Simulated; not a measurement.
# LiH (Fm-3m): from the cell to its phonons

Aim: the phonons of LiH (Fm-3m) at a cell relaxed beforehand at this level. After the zone centre comes a 4×4×4 q mesh on a 12×12×12 k mesh.

Main program and level: unnamed code; DFT PBE, scalar-relativistic, plane waves, PAW.

The database entry behind the starting cell differs from later determinations by our own check (the deuteride, about 0.2 % short), so it need not match the best structure at ambient conditions.

## (1) Set-up

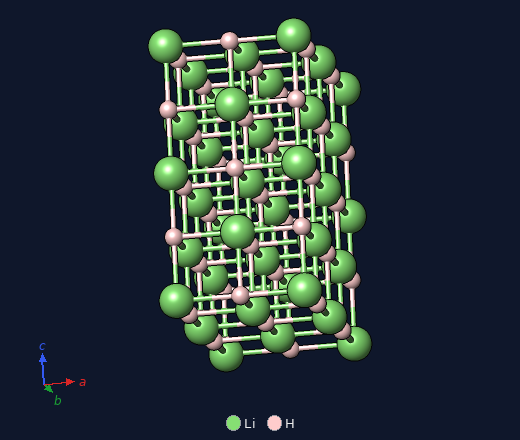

The starting structure, seen from a free direction (lithium green, hydrogen pink). 1×2×2 cells are drawn. This picture shows the conventional cell, with its axes. Some periodic images of atoms are drawn too.

## (2) Linear response at the zone centre

The cell comes from relaxations at this level that are not shown. The zone centre comes first: it holds the modes that light can see, as far as symmetry allows. The response to a homogeneous field gives the Born charges and the dielectric tensor.

input.yaml reads:

```yaml
crystal:
  lattice:
    - [0.0, 2.0033987323, 2.0033987323]
    - [2.0033987323, 0.0, 2.0033987323]
    - [2.0033987323, 2.0033987323, 0.0]
  atoms:
    - { symbol: Li, position: [0.0, 0.0, 0.0] }
    - { symbol: H, position: [0.5, 0.5, 0.5] }
kpoints:
  mp_grid: { grid: [12, 12, 12] }
hamiltonian:
  xc: pbe
scf:
  occupations: { method: fixed }
output:
  eigenvalues: true
phonons:
  method: dfpt
  dielectric: true
  rigid_motions: translations
```

Run with:

```
$ dft run input.yaml --threads 4 --pin off --max-ram 7168MiB --backend cpu --events-out ev --progress --plain --runs-dir out
```

Numbers of over 12 decimals in the logs are rounded to 6 here.

Output:

```text
Engine: dft, aarch64-unknown-linux-gnu
Pseudopotentials: kind: paw
Pseudopotential: Li, paw, valence charge 3, recommended cutoff 420 eV (normal), Li.paw
Pseudopotential: H, paw, valence charge 1, recommended cutoff 420 eV (normal), H.paw
Functional definition: PBE
  parameter kappa = 0.804
  parameter beta = 0.066725
  exchange = pbe_x(kappa = kappa, mu = beta*pi^2/3)
  correlation = pbe_c(beta = beta)
Crystal: 2 atoms, lattice volume = 16.082 Å³
Basis set: ecut = 420 eV, 331 PW (Γ), exchange–correlation on 40×40×40 points (8 copies of the dense FFT grid, shifted against one another)
Bands: 6, of which v1, the nominal top of the filled ones, is band 2 counted from 1 (1 counted from 0)
Symmetry: 48 space group operations
k-points: 163 of 1728 (irreducible under 8 space group operations, time reversal used)
Non-local potential: Li, projectors of the file, l = 0: 3, l = 1: 2, l = 2: 1
Non-local potential: H, projectors of the file, l = 0: 2, l = 1: 1
PAW form: soft (Blöchl's): semilocal exchange-correlation on the pseudo side does not see the compensation charge
PAW one-centre angular grid: Li, 110 points (default); XC on 64 Gauss nodes
PAW one-centre angular grid: H, 110 points (default); XC on 64 Gauss nodes
Initial density: superposition of atomic densities (neutral atoms: chi_scale 0, normalization atom), corrected by the library's trained network
Initial wavefunctions: pseudopotential atomic-orbital guess
Functional: x = pbe(κ = 0.804, μ = 0.219515), c = pbe(β = 0.066725)
SCF iter   1: F=—  HF=-221.391696 eV  |F-HF|=—  |Δ(HF+E_count)|=         —  Δρ=9.36e-4  dr2=6.49e-5  ethr=1.77e-3  ⟨swp⟩=3.6  Hψ=6795  notcnv=0  defer=293
preconditioner: auto → none  [insulator: Δε(μ)=2.971 eV  Ē_g=14.137 eV  n_scr=0 (ndim 8)  ℏωp=13.1 eV  f_vac=0.000  ε∞_Penn≈1.9]
SCF iter   2: F=—  HF=-221.391737 eV  |F-HF|=—  |Δ(HF+E_count)|=   4.15e-5  Δρ=4.18e-4  dr2=1.19e-5  ethr=1.62e-6  ⟨swp⟩=2.0  Hψ=2613  notcnv=0  defer=311
SCF iter   3: F=—  HF=-221.391760 eV  |F-HF|=—  |Δ(HF+E_count)|=   2.33e-5  Δρ=5.52e-5  dr2=3.97e-7  ethr=2.97e-7  ⟨swp⟩=2.0  Hψ=1468  notcnv=0  defer=274
SCF iter   4: F=—  HF=-221.391760 eV  |F-HF|=—  |Δ(HF+E_count)|=   2.64e-7  Δρ=1.63e-5  dr2=3.36e-8  ethr=9.92e-9  ⟨swp⟩=2.0  Hψ=1141  notcnv=0
iter 5 did not close the SCF: its close was put off for the readings that it lacked (scf_convergence_deferred on its scf_iter line)
SCF iter   5: F=-221.391760 eV  HF=-221.391760 eV  |F-HF|=2.05e-12  |Δ(HF+E_count)|=   1.33e-8  Δρ=8.94e-7  dr2=6.43e-11  ethr=8.39e-10  ⟨swp⟩=1.4  Hψ=1041  notcnv=0
SCF iter   6: F=-221.391760 eV  HF=-221.391760 eV  |F-HF|=4.55e-13  |Δ(HF+E_count)|=  2.42e-11  Δρ=6.47e-8  dr2=2.51e-13  ethr=1.61e-12  ⟨swp⟩=4.0  Hψ=5176  notcnv=0
SCF 1 converged in 6 iterations: F = -221.391760 eV  dr2 = 2.51e-13
  greatest PAW one-centre occupation: 1.000 electrons in one spin orbital (limit 2), on the Li atom at site 0 (counted from 0), in its partial waves of l = 0
NSCF: frozen V_eff on 1 k-points
DFPT response loops at Γ: preconditioner auto → none (the input reference at scf.mixing.eps_inf says where Resta's filter doesn't serve); β = 0.50; Broyden in place of MSR1
── the response to a field inside a basis, on 12×12×12 k-points: an SCF that follows is theirs, and a resumed run solves both again ──
Bands: 3, of which v1, the nominal top of the filled ones, is band 2 counted from 1 (1 counted from 0)
k-points: 182 of 1728 (irreducible under 12 space group operations)
Initial density: handed on by an earlier stage of this run
Initial wavefunctions: pseudopotential atomic-orbital guess (no wavefunctions were taken with the density)
Eigensolver: Dense (182 Hₖ)
SCF iter   1: F=—  HF=-221.392235 eV  |F-HF|=—  |Δ(HF+E_count)|=         —  Δρ=2.80e-4  dr2=1.67e-6  ethr=1.00e-1
preconditioner: auto → none  [insulator: Δε(μ)=3.257 eV  Ē_g=9.100 eV  n_scr=0 (ndim 8)  ℏωp=13.1 eV  f_vac=0.000  ε∞_Penn≈3.1]
SCF iter   2: F=—  HF=-221.392239 eV  |F-HF|=—  |Δ(HF+E_count)|=   3.77e-6  Δρ=1.41e-4  dr2=3.96e-7  ethr=4.17e-8
SCF iter   3: F=-221.392240 eV  HF=-221.392240 eV  |F-HF|=4.96e-9  |Δ(HF+E_count)|=   1.46e-6  Δρ=7.86e-6  dr2=1.27e-9  ethr=9.90e-9
SCF 1 converged in 3 iterations: F = -221.392240 eV  dr2 = 1.27e-9
DFPT response loops at Γ: mixed as the last ones told, above
SCF converged after 6 iterations
Free energy (F): -221.391760 eV
Harris-Foulkes:  -221.391760 eV  (|F-HF|=4.55e-13)
Internal energy: -221.391760 eV  (E = F + TS)
E sigma→0 (E₀):  -221.391760 eV
Fermi energy:    0.742861 eV
--- Per-component energies (eV) ---
  E_band       = -90.158464
  E_kinetic    = 36.000986
  E_local      = -124.553595  (includes V_loc(G=0)·N_el)
  E_nonlocal   = -31.729206
  E_hartree    = 34.807185
  E_xc         = -20.230572
  E_vxc        = -26.118137  (∫ρ·V_xc dr)
  E_paw        = -21.551049  (= ΣΔE_a)
  E_vpaw       = -13.371714  (= ΣTr[D̂ρ^β])
  E_aug_tail   = -0.001166  (compensation charges beyond the density's cutoff)
  E_ewald      = -94.134342
  E_smearing   = -0.000000  (= −TS)
  E_closure    = 0.000000  (closes the sum)
  Σ components = -221.391760   (vs F -221.391760, Δ=0.00e0)
--- Band table (eV; the first three rows and the last of 163) ---
  k-point 0: bands = ["-43.5244", "-4.7028", "16.8486", "18.6377", "18.6377", "18.6377"]
  k-point 1: bands = ["-43.5213", "-4.5795", "15.8107", "17.8752", "18.3525", "18.3525"]
  k-point 2: bands = ["-43.5128", "-4.2159", "13.2407", "16.7849", "17.8177", "17.8177"]
  k-point 162: bands = ["-43.4635", "0.5135", "6.0158", "6.0158", "12.5379", "18.3930"]
--- Phonons (Γ-DFPT): 2 representative perturbations + reference, on 163 of 1728 k-points (Σ response iterations 7) ---
  k mesh reduced under 8 symmetry operations, with k and −k counted as one. Each operation leaves every solved perturbation unchanged. A smaller set is not considered because the run solves the response to a homogeneous field
  ASR residual: 2.973e-5 → 0.000e0 eV/Å²; symmetrization residual: 1.911e-7 eV/Å²
  ASR residual per site (eV/Å²): 8.04e-6 2.97e-5
  Γ frequencies (cm⁻¹): 0.00 0.00 0.00 585.18 585.18 585.18
  ε∞ (high-frequency dielectric tensor):
        4.379643    -0.000000     0.000000
       -0.000000     4.379643    -0.000000
        0.000000    -0.000000     4.379643
  ε⁰ (static dielectric tensor: ions relaxed, cell fixed):
       14.922653    -0.000000     0.000000
       -0.000000    14.922653    -0.000000
        0.000000    -0.000000    14.922653
  ε⁰ − ε∞ (ionic part):
       10.543011    -0.000000     0.000000
       -0.000000    10.543011    -0.000000
        0.000000    -0.000000    10.543011
  softest optical mode at Γ: 585.18 cm⁻¹; the repairs (sum rule, projections) moved no ω² at Γ by more than (2.89 cm⁻¹)²
  Born effective charges Z* (e; rows j = field, columns β = displacement):
    site 0:
         1.01907    0.00000   -0.00000
        -0.00000    1.01907   -0.00000
         0.00000    0.00000    1.01907
    site 1:
        -1.01907   -0.00000    0.00000
         0.00000   -1.01907    0.00000
        -0.00000   -0.00000   -1.01907
  Z* charge neutrality: 1.535e-4 e pre-enforcement
  solved inside a basis spanned on kpoints, on 12×12×12 k-points, its susceptibility summed on 16×16×16: ε∞ is read to err by 1.1e-2, Z* by 5.4e-3 e (field_mesh: kpoints solves on kpoints); Z* is corrected for what the basis lacks
  optical modes at Γ without the LO–TO term, one row a degenerate level:
      ω (cm⁻¹)  modes    IR ((D/Å)²/amu)
        585.18      3            81.6645
  optical modes at Γ + LO–TO along q̂ = [1.0000, 0.0000, 0.0000]:
      ω (cm⁻¹)  modes    IR ((D/Å)²/amu)
        585.18      2            54.4430
       1080.17      1            27.2215
  optical modes at Γ + LO–TO along q̂ = [0.0000, 1.0000, 0.0000]:
      ω (cm⁻¹)  modes    IR ((D/Å)²/amu)
        585.18      2            54.4430
       1080.17      1            27.2215
  optical modes at Γ + LO–TO along q̂ = [0.0000, 0.0000, 1.0000]:
      ω (cm⁻¹)  modes    IR ((D/Å)²/amu)
        585.18      2            54.4430
       1080.17      1            27.2215
```

Elapsed: 5.2 s, on 4 threads of Arm Neoverse V1, shared host; peak memory 0.38 GiB; 17 s of CPU time.

This step gave:

```
gap on the k-mesh                                       : 2.984 eV
volume per atom                                         : 8.041 Å³
sum-rule residual before enforcement                    : 2.97e-5 eV/Å²
miss of the charge sum rule                             : 1.54e-4 e
estimated error of the dielectric tensor                : 0.01121
estimated error of the Born charges                     : 0.005409 e
point group                                             : m-3m
highest optical mode at the zone centre (no LO-TO term) : 585.2 cm⁻¹
lowest optical zone-centre mode                         : 585.2 cm⁻¹
mean high-frequency dielectric constant                 : 4.380
largest Born charge (third of the trace)                : 1.019 e
mean static dielectric constant                         : 14.92
top of the zone-centre spectrum with the field          : 1080 cm⁻¹
```

Without the LO-TO term. Patterns of degenerate modes are one choice out of their space. The modes at Γ (shares of kinetic energy by element, %):

```csv
mode,frequency (cm⁻¹),symmetry,Li %,H %
1,0.0,acoustic,87,13
2,0.0,acoustic,87,13
3,0.0,acoustic,87,13
4,585.2,T1u,13,87
5,585.2,T1u,13,87
6,585.2,T1u,13,87
```

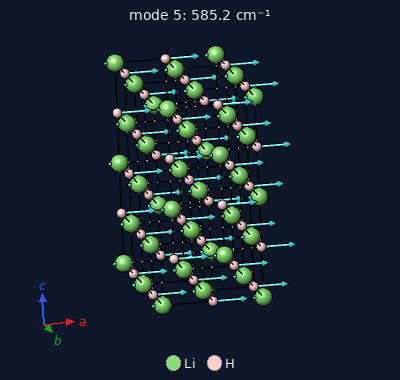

Displacement patterns of mode 5 at Γ; arrows are exaggerated. 1×2×2 conventional cells are drawn. Some periodic images of atoms are drawn too.

Optical modes at the zone centre, without and with the macroscopic field of the longitudinal modes; each column is sorted by frequency, so a row need not hold one and the same mode. Modes with and without the field, by row:

```csv
rank among optical modes,no field (cm⁻¹),"q along (1, 0, 0) (cm⁻¹)"
1,585.2,585.2
2,585.2,585.2
3,585.2,1080
```

Born charge (rows field, columns displacement) (e), principal values of the symmetric part by kind of site:

```csv
atom,atoms with these values,low,middle,high,mean
Li1,1,1.02,1.02,1.02,1.02
H2,1,-1.02,-1.02,-1.02,-1.02
```

In full for H2:

```
-1.02  0.00  0.00
 0.00 -1.02  0.00
 0.00  0.00 -1.02
```

High-frequency dielectric tensor:

```
4.38 0.00 0.00
0.00 4.38 0.00
0.00 0.00 4.38
```

Static dielectric tensor (ions relaxed, fixed cell):

```
14.92  0.00  0.00
 0.00 14.92  0.00
 0.00  0.00 14.92
```

Transverse modes. Lines of the infrared spectrum (strongest = 100):

```csv
position (cm⁻¹),label,relative intensity
585,T1u,100
```

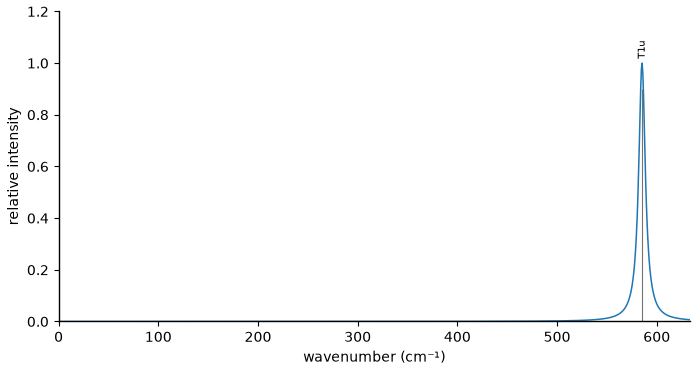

The infrared spectrum, broadened with Lorentzians of width 8 cm⁻¹; bars mark the lines.

Before it was imposed, the acoustic sum rule was missed by 3.0e-5 eV/Å² and the charge sum rule by 1.5e-4 e. Small misses are needed for a sound result but don't prove that mesh and cutoff are converged. The lowest optical mode is real, 585 cm⁻¹.

[end of part 1 of 2]

[Logs are printed without paths, hosts, clocks, repeated set-up lines and the standing remarks that a program may print on its own settings, such as how far it seeks lower states.]

[Hosts, paths, dates, database ids (printed as entryN), source tags and the programs' standing remarks are cut or masked in the printed files.]
